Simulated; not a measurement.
# The substitutional impurity P_Al in Al2O3 (R-3c) at charge −1

One charge state (−1) of a substitutional impurity in Al2O3 (R-3c), run in a cell of 80 host atoms with 1 Al taken out and 1 P put in.

Method: plane-wave PAW DFT, PBEsol; relaxation and single points of a defect supercell at fixed charge in a uniform background.

## 1. The starting structure

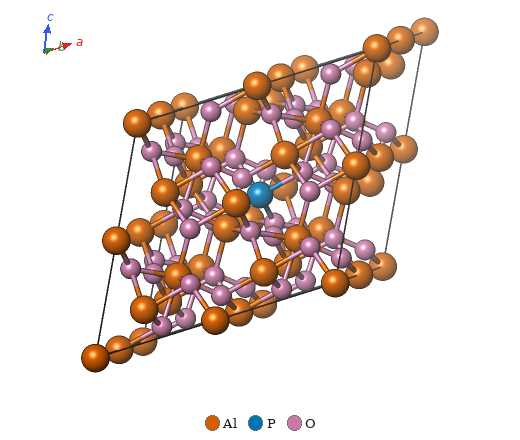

Start, viewed slightly off an axis; aluminium orange, phosphorus blue, oxygen pink. Bonds to atoms that aren't drawn are left out. Some periodic images of atoms are drawn too.

The cell holds 80 atoms: 31 Al, 1 P and 48 O. Cell: a = 10.278 Å, b = 10.278 Å, c = 10.278 Å, α = 55.3°, β = 55.3°, γ = 55.3°. It derives from Al2O3 (space group R-3c). Nearest the centre at fractional (0.426, 0.426, 0.426): P2 at 0.00 Å, O49 at 1.86 Å, O20 at 1.86 Å, O26 at 1.86 Å, O47 at 1.97 Å, O25 at 1.97 Å, O18 at 1.97 Å, Al1 at 2.66 Å. The cell carries charge −1.

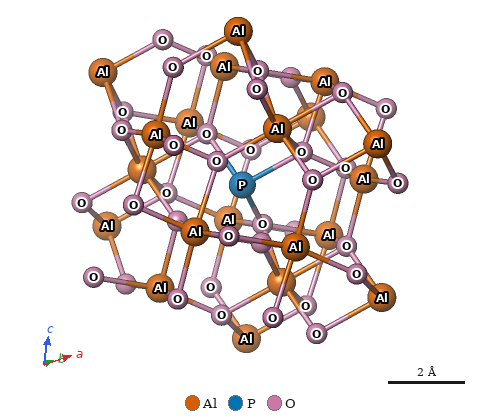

The atoms within 5 Å of the centre.

Structure file:

```xyz
80
Lattice="4.7733 2.7559 8.6752 -4.7733 2.7559 8.6752 0.0000 -5.5117 8.6752" Properties=species:S:1:pos:R:3 pbc="T T T"
Al    0.0000    0.0000    8.4317
P     0.0000    0.0000   11.0876
Al    0.0000    0.0000    1.9253
Al    0.0000    0.0000    4.5811
O     0.9268   -1.3779    5.4220
O     1.6567    0.1137    7.5908
O    -1.6567   -0.1137    5.4220
O     0.7299    1.4916    5.4220
O    -0.7299   -1.4916    7.5908
O    -0.9268    1.3779    7.5908
Al    0.0000   -2.7559   12.7694
Al    0.0000   -2.7559   15.4252
Al    0.0000   -2.7559    6.2629
Al    0.0000   -2.7559    8.9188
O     0.9268   -4.1338    9.7597
O     1.6567   -2.6422   11.9285
O    -1.6567   -2.8696    9.7597
O     0.7299   -1.2642    9.7597
O    -0.7299   -4.2475   11.9285
O    -0.9268   -1.3779   11.9285
Al   -2.3867    1.3779   12.7694
Al   -2.3867    1.3779   15.4252
Al   -2.3867    1.3779    6.2629
Al   -2.3867    1.3779    8.9188
O    -1.4598    0.0000    9.7597
O    -0.7299    1.4916   11.9285
O    -4.0434    1.2642    9.7597
O    -1.6567    2.8696    9.7597
O    -3.1166   -0.1137   11.9285
O    -3.3135    2.7559   11.9285
Al   -2.3867   -1.3779   17.1070
Al   -2.3867   -1.3779   19.7628
Al   -2.3867   -1.3779   10.6005
Al   -2.3867   -1.3779   13.2564
O    -1.4598   -2.7559   14.0973
O    -0.7299   -1.2642   16.2661
O    -4.0434   -1.4916   14.0973
O    -1.6567    0.1137   14.0973
O    -3.1166   -2.8696   16.2661
O    -3.3135    0.0000   16.2661
Al    2.3867    1.3779   12.7694
Al    2.3867    1.3779   15.4252
Al    2.3867    1.3779    6.2629
Al    2.3867    1.3779    8.9188
O     3.3135    0.0000    9.7597
O     4.0434    1.4916   11.9285
O     0.7299    1.2642    9.7597
O     3.1166    2.8696    9.7597
O     1.6567   -0.1137   11.9285
O     1.4598    2.7559   11.9285
Al    2.3867   -1.3779   17.1070
Al    2.3867   -1.3779   19.7628
Al    2.3867   -1.3779   10.6005
Al    2.3867   -1.3779   13.2564
O     3.3135   -2.7559   14.0973
O     4.0434   -1.2642   16.2661
O     0.7299   -1.4916   14.0973
O     3.1166    0.1137   14.0973
O     1.6567   -2.8696   16.2661
O     1.4598    0.0000   16.2661
Al    0.0000    2.7559   17.1070
Al    0.0000    2.7559   19.7628
Al    0.0000    2.7559   10.6005
Al    0.0000    2.7559   13.2564
O     0.9268    1.3779   14.0973
O     1.6567    2.8696   16.2661
O    -1.6567    2.6422   14.0973
O     0.7299    4.2475   14.0973
O    -0.7299    1.2642   16.2661
O    -0.9268    4.1338   16.2661
Al    0.0000    0.0000   21.4446
Al    0.0000    0.0000   24.1004
Al    0.0000    0.0000   14.9382
Al    0.0000    0.0000   17.5940
O     0.9268   -1.3779   18.4349
O     1.6567    0.1137   20.6037
O    -1.6567   -0.1137   18.4349
O     0.7299    1.4916   18.4349
O    -0.7299   -1.4916   20.6037
O    -0.9268    1.3779   20.6037
```

The host's dielectric constants go in as inputs: (3.29, 3.29, 3.26) for the electrons alone, (9.66, 9.66, 11.75) with the ions, from a response run on this crystal (DFPT, PBEsol) at that run's own cell.

The cell's shortest repeat is 9.5 Å.

The run is spin-polarised, with the moment locked to 1 μB.

## 2. Relaxing the atoms, PBEsol

Random displacements of about 0.05 Å break the site symmetry at the start, so that the relaxation can reach a distorted minimum if there is one. Forces are taken at one point at (¼, ¼, ¼). The cell holds 1 electron more than the neutral one, with a uniform background that keeps it neutral on the whole. The electron count is odd, so at least one spin is unpaired; this run locks the moment at 1 μB.

Input file qm1_M1.relax/input.yaml:

```yaml
crystal:
  lattice:
    - [2.38665266, 1.37793456, 4.33762254]
    - [-2.38665266, 1.37793456, 4.33762254]
    - [0.0, -2.75586912, 4.33762254]
  atoms:
    - { symbol: Al, position: [0.6479532, 0.6479532, 0.6479532] }
    - { symbol: Al, position: [0.8520468, 0.8520468, 0.8520468] }
    - { symbol: Al, position: [0.1479532, 0.1479532, 0.1479532] }
    - { symbol: Al, position: [0.3520468, 0.3520468, 0.3520468] }
    - { symbol: O, position: [0.44416831, 0.05583169, 0.75] }
    - { symbol: O, position: [0.94416831, 0.25, 0.55583169] }
    - { symbol: O, position: [0.05583169, 0.75, 0.44416831] }
    - { symbol: O, position: [0.75, 0.44416831, 0.05583169] }
    - { symbol: O, position: [0.25, 0.55583169, 0.94416831] }
    - { symbol: O, position: [0.55583169, 0.94416831, 0.25] }
  supercell: [2, 2, 2]
  defects: [{ substitution: { at: 1, symbol: P } }]
total_charge: -1
basis:
  ecutwfc: 420
  xc_grid: 2
hamiltonian:
  xc: pbesol
  pseudopotentials: { kind: paw, paw: { folder: soft_1 }, xc_functional: pbe }
kpoints:
  mp_grid: { grid: [1, 1, 1], shift: [0.25, 0.25, 0.25] }
magnetization:
  spin_polarized: true
  initial_magnetization: 1
  spin_locking: { lock_magnetization: hard }
scf:
  occupations: { method: fixed }
  max_iter: 80
output:
  forces: true
  charged_corrections: { epsilon: [3.29, 3.29, 3.26], static_epsilon: [9.66, 9.66, 11.75] }
relax:
  f_tol: 0.02
  max_steps: 80
  random_displacement: { amplitude: 0.05, seed: 5970 }
checkpoint:
  write: "../qm1_M1.relax.run"
  compress: false
  write_wavefunctions: true
  write_every: 100000
```

The run is started by

```bash
dft run input.yaml --threads 4 --pin off --max-ram 7536MiB --backend cpu --events-out ev --progress --plain --runs-dir out
```

Numbers of over 12 decimals in the logs are rounded to 6 here.

Output:

```text
[... repeated set-up lines and file paths are left out, and long positions are rounded to six places ...]
Engine: dft, aarch64-unknown-linux-gnu
Pseudopotentials: kind: paw
Pseudopotential: Al, paw, valence charge 3, recommended cutoff 420 eV (normal), soft_1/Al.paw
Pseudopotential: P, paw, valence charge 5, recommended cutoff 420 eV (normal), soft_1/P.paw
Pseudopotential: O, paw, valence charge 6, recommended cutoff 420 eV (normal), soft_1/O.paw
Functional definition: PBEsol
  exchange = pbesol_x
  correlation = pbesol_c
Crystal: 80 atoms, lattice volume = 684.717 Å³
Basis set: ecut = 420 eV, 13355 PW (Γ), exchange–correlation on 144×144×144 points (8 copies of the dense FFT grid, shifted against one another)
Bands: 274, of which v1, the nominal top of the filled ones, is band 194 counted from 1 (193 counted from 0)
Symmetry: 1 space group operations
k-points: 1
Non-local potential: Al, projectors of the file, l = 0: 2, l = 1: 2, l = 2: 1
Non-local potential: P, projectors of the file, l = 0: 2, l = 1: 2, l = 2: 1
Non-local potential: O, projectors of the file, l = 0: 2, l = 1: 2, l = 2: 1
PAW form: soft (Blöchl's): semilocal exchange-correlation on the pseudo side does not see the compensation charge
PAW frozen core: Al, regenerated for the run's functional, and the local potential with it (the file was generated under x = pbe(κ = 0.804, μ = 0.219515), c = pbe(β = 0.066725))
PAW frozen core: P, regenerated for the run's functional, and the local potential with it (the file was generated under x = pbe(κ = 0.804, μ = 0.219515), c = pbe(β = 0.066725))
PAW frozen core: O, regenerated for the run's functional, and the local potential with it (the file was generated under x = pbe(κ = 0.804, μ = 0.219515), c = pbe(β = 0.066725))
PAW one-centre angular grid: Al, 110 points (default); XC on 64 Gauss nodes
PAW one-centre angular grid: P, 110 points (default); XC on 64 Gauss nodes
PAW one-centre angular grid: O, 110 points (default); XC on 64 Gauss nodes
Initial density: superposition of atomic densities (chi_scale 0.1, normalization cell, long waves kept (reshape's long-wave potential 0.04 eV rms))
Starting moments: Σ|m| = 1 μB on 80 of 80 sites
Initial wavefunctions: pseudopotential atomic-orbital guess
Functional: x = pbesol(κ = 0.804, μ = 0.123457), c = pbesol(β = 0.046)
SCF iter   1: F=—  HF=-44046.154747 eV  |F-HF|=—  |Δ(HF+E_count)|=         —  Δρ=5.64e-2 (↑5.59e-2 ↓5.64e-2)  dr2=8.32e1  dr2_m=3.51e-3  M=1.000 μB ∫|m|=1.002 μB  β_m=0.30  ethr=3.10e-3  ⟨swp⟩=5.5  Hψ=1662  notcnv=0  defer=154
preconditioner: auto → Resta (q_TF=auto, 2.481 Å⁻¹)  ε∞=3.4  [insulator: Δε(μ)=1.228 eV  Ē_g=18.200 eV  n_scr=174 (ndim 8)  ℏωp=27.9 eV  f_vac=0.000  ε∞_Penn≈3.4]
spin=Collinear: Resta preconditioning applied to the charge; magnetization (m = ρ↑ − ρ↓) channel mixes plain (no charge-response kernel on spin).
SCF iter   2: F=—  HF=-44028.616250 eV  |F-HF|=—  |Δ(HF+E_count)|=    1.75e1  Δρ=2.79e-2 (↑2.73e-2 ↓2.79e-2)  dr2=2.09e1  dr2_m=1.89e-3  M=1.000 μB ∫|m|=1.003 μB  β_m=0.43  ethr=3.10e-3  ⟨swp⟩=3.0  Hψ=922  notcnv=0  defer=156
SCF iter   3: F=—  HF=-44023.131346 eV  |F-HF|=—  |Δ(HF+E_count)|=    5.48e0  Δρ=1.20e-2 (↑1.17e-2 ↓1.20e-2)  dr2=1.93e0  dr2_m=4.35e-4  M=1.000 μB ∫|m|=1.012 μB  β_m=0.69  ethr=3.10e-3  ⟨swp⟩=2.5  Hψ=823  notcnv=0  defer=154
SCF iter   4: F=—  HF=-44022.763045 eV  |F-HF|=—  |Δ(HF+E_count)|=   3.68e-1  Δρ=1.02e-3 (↑1.02e-3 ↓1.00e-3)  dr2=1.81e-2  dr2_m=1.11e-5  M=1.000 μB ∫|m|=1.023 μB  β_m=0.72  ethr=4.98e-4  ⟨swp⟩=3.5  Hψ=737  notcnv=0  defer=157
SCF iter   5: F=—  HF=-44022.767650 eV  |F-HF|=—  |Δ(HF+E_count)|=   4.60e-3  Δρ=4.63e-4 (↑4.59e-4 ↓4.63e-4)  dr2=3.96e-3  dr2_m=2.21e-6  M=1.000 μB ∫|m|=1.024 μB  β_m=0.71  ethr=4.67e-6  ⟨swp⟩=3.0  Hψ=790  notcnv=0  defer=157
SCF iter   6: F=—  HF=-44022.768510 eV  |F-HF|=—  |Δ(HF+E_count)|=   8.60e-4  Δρ=1.79e-4 (↑1.79e-4 ↓1.76e-4)  dr2=6.49e-4  dr2_m=4.50e-7  M=1.000 μB ∫|m|=1.024 μB  β_m=0.76  ethr=1.02e-6  ⟨swp⟩=2.0  Hψ=859  notcnv=0  defer=157
SCF iter   7: F=—  HF=-44022.768687 eV  |F-HF|=—  |Δ(HF+E_count)|=   1.77e-4  Δρ=5.98e-5 (↑5.98e-5 ↓5.84e-5)  dr2=8.48e-5  dr2_m=5.63e-8  M=1.000 μB ∫|m|=1.024 μB  β_m=0.76  ethr=1.68e-7  ⟨swp⟩=2.0  Hψ=703  notcnv=0  defer=157
SCF iter   8: F=—  HF=-44022.768705 eV  |F-HF|=—  |Δ(HF+E_count)|=   1.79e-5  Δρ=2.79e-5 (↑2.73e-5 ↓2.79e-5)  dr2=1.81e-5  dr2_m=4.62e-9  M=1.000 μB ∫|m|=1.024 μB  β_m=0.70  ethr=2.19e-8  ⟨swp⟩=2.0  Hψ=783  notcnv=0  defer=157
SCF iter   9: F=-44022.768704 eV  HF=-44022.768704 eV  |F-HF|=7.62e-8  |Δ(HF+E_count)|=   1.04e-6  Δρ=4.94e-6 (↑4.90e-6 ↓4.94e-6)  dr2=5.91e-7  dr2_m=3.00e-10  M=1.000 μB ∫|m|=1.024 μB  ethr=2.58e-9  ⟨swp⟩=4.0  Hψ=1237  notcnv=0
SCF 1 converged in 9 iterations: F = -44022.768704 eV  dr2 = 5.91e-7
  greatest PAW one-centre occupation: 0.938 electrons in one spin orbital (limit 2), on the P atom at site 1 (counted from 0), in its partial waves of l = 0
relax step   1: F+E_penalty+E_count = -44022.76870368 eV  Δ(F+E_penalty+E_count) = +0.000e0 eV  max|allowed force component| = 2.303e0 eV/Å  Δτ_max = 0.0000 Å  (9 SCF iters, dr2 threshold 1.00e-5 eV, accepted)
[... the SCF cycles and remarks between the steps are left out from here to the last step ...]
relax step   2: F+E_penalty+E_count = -44024.50851984 eV  Δ(F+E_penalty+E_count) = -1.740e0 eV  max|allowed force component| = 1.360e0 eV/Å  Δτ_max = 0.0729 Å  (5 SCF iters, dr2 threshold 1.00e-4 eV, accepted)
relax step   3: F+E_penalty+E_count = -44026.15582402 eV  Δ(F+E_penalty+E_count) = -1.647e0 eV  max|allowed force component| = 2.493e0 eV/Å  Δτ_max = 0.2000 Å  (8 SCF iters, dr2 threshold 1.00e-4 eV, accepted)
relax step   4: F+E_penalty+E_count = -44026.92037071 eV  Δ(F+E_penalty+E_count) = -7.645e-1 eV  max|allowed force component| = 1.170e0 eV/Å  Δτ_max = 0.1954 Å  (6 SCF iters, dr2 threshold 1.00e-4 eV, accepted)
relax step   5: F+E_penalty+E_count = -44026.95155362 eV  Δ(F+E_penalty+E_count) = -3.118e-2 eV  max|allowed force component| = 8.150e-1 eV/Å  Δτ_max = 0.0766 Å  (5 SCF iters, dr2 threshold 1.00e-4 eV, accepted)
relax step   6: F+E_penalty+E_count = -44027.11552117 eV  Δ(F+E_penalty+E_count) = -1.640e-1 eV  max|allowed force component| = 3.152e-1 eV/Å  Δτ_max = 0.1262 Å  (6 SCF iters, dr2 threshold 1.00e-4 eV, accepted)
relax step   7: F+E_penalty+E_count = -44027.15210726 eV  Δ(F+E_penalty+E_count) = -3.659e-2 eV  max|allowed force component| = 1.076e-1 eV/Å  Δτ_max = 0.0302 Å  (6 SCF iters, dr2 threshold 1.49e-5 eV, accepted)
relax step   8: F+E_penalty+E_count = -44027.15473536 eV  Δ(F+E_penalty+E_count) = -2.628e-3 eV  max|allowed force component| = 8.673e-2 eV/Å  Δτ_max = 0.0207 Å  (6 SCF iters, dr2 threshold 1.35e-6 eV, accepted)
relax step   9: F+E_penalty+E_count = -44027.15790860 eV  Δ(F+E_penalty+E_count) = -3.173e-3 eV  max|allowed force component| = 5.373e-3 eV/Å  Δτ_max = 0.0096 Å  (6 SCF iters, dr2 threshold 8.77e-7 eV, accepted)
iter 1 solved again at ethr=7.41e-12 eV; its pass at ethr=3.10e-3 eV (dr2=2.87e-8 eV) is discarded
SCF iter   1: F=—  HF=-44027.157909 eV  |F-HF|=—  |Δ(HF+E_count)|=         —  Δρ=1.42e-6 (↑1.42e-6 ↓1.37e-6)  dr2=2.85e-8  dr2_m=2.74e-9  M=1.000 μB ∫|m|=1.053 μB  β_m=0.30  ethr=7.41e-12  ⟨swp⟩=1.0  Hψ=1246  notcnv=0  defer=153
iter 2 did not close the SCF: its close was put off for a magnetic moment that had not settled (scf_convergence_deferred on its scf_iter line)
SCF iter   2: F=-44027.157909 eV  HF=-44027.157909 eV  |F-HF|=3.01e-9  |Δ(HF+E_count)|=   2.50e-9  Δρ=1.02e-6 (↑1.02e-6 ↓9.91e-7)  dr2=1.50e-8  dr2_m=1.67e-9  M=1.000 μB ∫|m|=1.053 μB  β_m=0.65  ethr=7.36e-12  ⟨swp⟩=2.5  Hψ=944  notcnv=0
SCF iter   3: F=-44027.157909 eV  HF=-44027.157909 eV  |F-HF|=6.11e-10  |Δ(HF+E_count)|=   5.73e-9  Δρ=3.09e-7 (↑3.09e-7 ↓3.09e-7)  dr2=1.89e-9  dr2_m=1.16e-10  M=1.000 μB ∫|m|=1.053 μB  ethr=3.88e-12  ⟨swp⟩=1.0  Hψ=1242  notcnv=0
SCF 10 converged in 3 iterations: F = -44027.157909 eV  dr2 = 1.89e-9
relax step  10: F+E_penalty+E_count = -44027.15790861 eV  Δ(F+E_penalty+E_count) = -6.752e-9 eV  max|allowed force component| = 5.369e-3 eV/Å  Δτ_max = 0.0000 Å  (3 SCF iters, accepted)
NSCF: frozen V_eff on 1 k-points
the band table was solved once a step of the walk had ended and its energy, with any forces and stress, was formed, with the checks that follow a solve (2869 applications of the Hamiltonian). They found nothing against the state; [...]
SCF converged after 3 iterations
Magnetization: 1.0000 μB (194.0000 up, 193.0000 down)
Absolute magnetization: 1.0577 μB (∫|ρ↑−ρ↓|, with the PAW one-centre terms)
Spin contamination: 0.0029 ħ² per cell (⟨S²⟩ above its minimum at these occupations)
Per-site moments (μB) at R_I (Å): [(-0.000267456, 0.774983), (0.256712, 0.784898), (5.683664034868191e-6, 0.765256), [... 77 left out ...]
Free energy (F): -44027.157909 eV
Harris-Foulkes:  -44027.157909 eV  (|F-HF|=6.11e-10)
Internal energy: -44027.157909 eV  (E = F + TS)
E sigma→0 (E₀):  -44027.157909 eV
Fermi energy:    11.315082 (↑ 11.315082, ↓ 10.000064) eV
--- Per-component energies (eV) ---
  E_band       = 487.582282
  E_kinetic    = 9160.886679
  E_local      = -15682.871519  (includes V_loc(G=0)·N_el)
  E_nonlocal   = 2859.116903
  E_hartree    = 5922.159375
  E_xc         = -4725.363068
  E_vxc        = -5459.737773  (∫ρ·V_xc dr)
  E_paw        = -22269.016878  (= ΣΔE_a)
  E_vpaw       = -2234.169164  (= ΣTr[D̂ρ^β])
  E_aug_tail   = 0.038058  (compensation charges beyond the density's cutoff)
  E_ewald      = -19294.440686
  E_core_change = 2.333227  (= ΣΔE_core)
  E_smearing   = -0.000000  (= −TS)
  E_closure    = 0.000000  (closes the sum)
  E_deformation_potential = -18.550047  (in the stress; not in F)
  Σ components = -44027.157909   (vs F -44027.157909, Δ=0.00e0)
--- Forces (eV/Å), atoms counted from 1 ---
  atom   1  Al    -0.00010835    -0.00036092     0.00536902
  atom   2  P      0.00068270     0.00038328    -0.00288377
  [... 15 atoms left out ...]
  atom  18  O      0.00059899     0.00095446    -0.00048565
  [... 1 atom left out ...]
  atom  20  O     -0.00176493     0.00190172     0.00022963
  [... 4 atoms left out ...]
  atom  25  O      0.00286886    -0.00329494    -0.00090417
  atom  26  O     -0.00122405     0.00385034     0.00182453
  [... 20 atoms left out ...]
  atom  47  O     -0.00145215    -0.00137215     0.00091971
  [... 1 atom left out ...]
  atom  49  O      0.00182625    -0.00152211     0.00332926
  [... 3 atoms left out ...]
  atom  53  Al    -0.00000336     0.00193997    -0.00061531
  [... 9 atoms left out ...]
  atom  63  Al    -0.00064108    -0.00052101    -0.00369530
  [... 17 atoms left out ...]
  max |Σ_I F_I| component: 1.42e-5 eV/Å
--- Charged-cell corrections in eV (Makov–Payne, q = -1.000 e, ε = [9.660, 9.660, 11.750]) ---
  F (periodic)     = -44027.157909  (uncorrected; the corrections below are reported, never added to it)
  E_corr1          = +0.228800  (monopole, q²α_M/2ε̄L, of the cell on which ε is isotropic)
  F Makov-Payne    = -44026.929109  (F + E_corr1; no measured alignment; for a localised charge, not one spread in a band: unchecked)
  no potential alignment in this run, which stands beside a crystal: run the host's input off dft write-host-input, and read the two finished runs by dft place-levels (neither reads a slab, a wire or a sheet, whose cell leaves a vacuum)
--- Band table (eV) ---
  k-point 0 ↑: bands = ["-11.6052", "-11.0680", "-10.7104", "-10.6705", [... 266 left out ...] "20.5908", "20.6302", "20.7080", "20.7092"]
  k-point 0 ↓: bands = ["-11.5936", "-11.0590", "-10.6960", "-10.6541", [... 266 left out ...] "20.6133", "20.6470", "20.7217", "20.7255"]
--- Relaxed structure (10 steps of the walk, 10 accepted, 0 SCFs on fresh bases) ---
  F+E_penalty+E_count = -44027.15790861 eV   max|allowed force component| = 5.369e-3 eV/Å
  atoms:
    - { symbol: Al, position: [0.331413, 0.331205, 0.331352] }
    - { symbol: P, position: [0.450307, 0.450006, 0.450245] }
    [... 15 atoms left out ...]
    - { symbol: O, position: [0.374608, 0.203992, 0.533710] }
    [... 1 atom left out ...]
    - { symbol: O, position: [0.254322, 0.471426, 0.650138] }
    [... 4 atoms left out ...]
    - { symbol: O, position: [0.204201, 0.533569, 0.374544] }
    - { symbol: O, position: [0.471781, 0.649770, 0.254355] }
    [... 20 atoms left out ...]
    - { symbol: O, position: [0.533778, 0.374396, 0.204137] }
    [... 1 atom left out ...]
    - { symbol: O, position: [0.649977, 0.254341, 0.471568] }
    [... 3 atoms left out ...]
    - { symbol: Al, position: [0.570423, 0.074787, 0.571217] }
    [... 9 atoms left out ...]
    - { symbol: Al, position: [0.571296, 0.570206, 0.074953] }
    [... 17 atoms left out ...]
```

Elapsed: 2.8 min, on 4 threads of Arm Neoverse V1, shared host; peak memory 2.3 GiB.

Relaxation path:

```
step  energy less that of the first step (eV)  largest force component (eV/Å)
   1                                   0.0000                          2.3030
   2                                  -1.7398                          1.3605
   3                                  -3.3871                          2.4928
   4                                  -4.1517                          1.1701
   5                                  -4.1828                          0.8150
   6                                  -4.3468                          0.3152
   7                                  -4.3834                          0.1076
   8                                  -4.3860                          0.0867
   9                                  -4.3892                          0.0054
  10                                  -4.3892                          0.0054
```

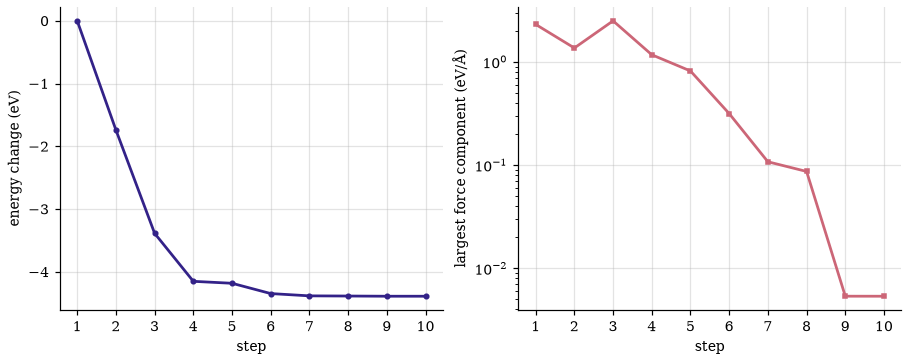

Energy and largest force along the relaxation.

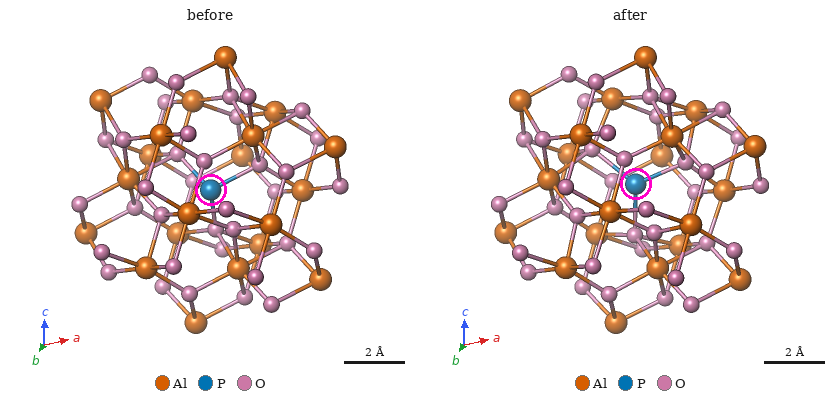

Before and after: the atoms that start within 5 Å of the centre. P2, which moves most, is ringed if it is among them.

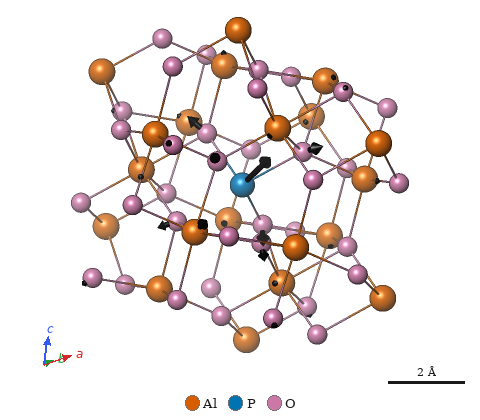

Displacements in the relaxation from the typed sites near the centre, exaggerated; the longest in the cell stands for 0.63 Å.

The atoms that moved most (Å, from the sites as typed, ahead of the random displacement):

```csv
atom,dx,dy,dz,length
P2,0.000,0.000,0.629,0.629
O20,-0.111,-0.205,0.008,0.233
O26,-0.121,0.198,0.008,0.232
O49,0.231,0.007,0.008,0.231
Al1,0.000,0.000,0.191,0.191
O47,0.030,0.114,-0.110,0.161
O25,-0.113,-0.031,-0.110,0.161
O18,0.083,-0.083,-0.110,0.161
```

The largest force component ends at 0.0054 eV/Å, within the tolerance of 0.02 eV/Å. The energy fell by 4.39 eV, counted from the randomly displaced start.

Neighbours of P2 at the end:

```
atom  distance (Å)
 O49         1.903
 O26         1.904
 O20         1.905
 O18         2.597
 O47         2.598
 O25         2.598
 O57         2.892
 O65         2.893
 O38         2.893
```

[end of part 1 of 2]

[Logs are printed without paths, hosts, clocks, repeated set-up lines and the standing remarks that a program may print on its own settings, such as how far it seeks lower states.]

[Hosts, paths, dates, database ids (printed as entryN), source tags and the programs' standing remarks are cut or masked in the printed files.]

[A defect's name tells the site on which it was built; relaxed atoms can leave that site.]

[For some hosts the program warned that the k-mesh of the response run may be too coarse for force constants and the static dielectric constant; such warnings are not shown here.]
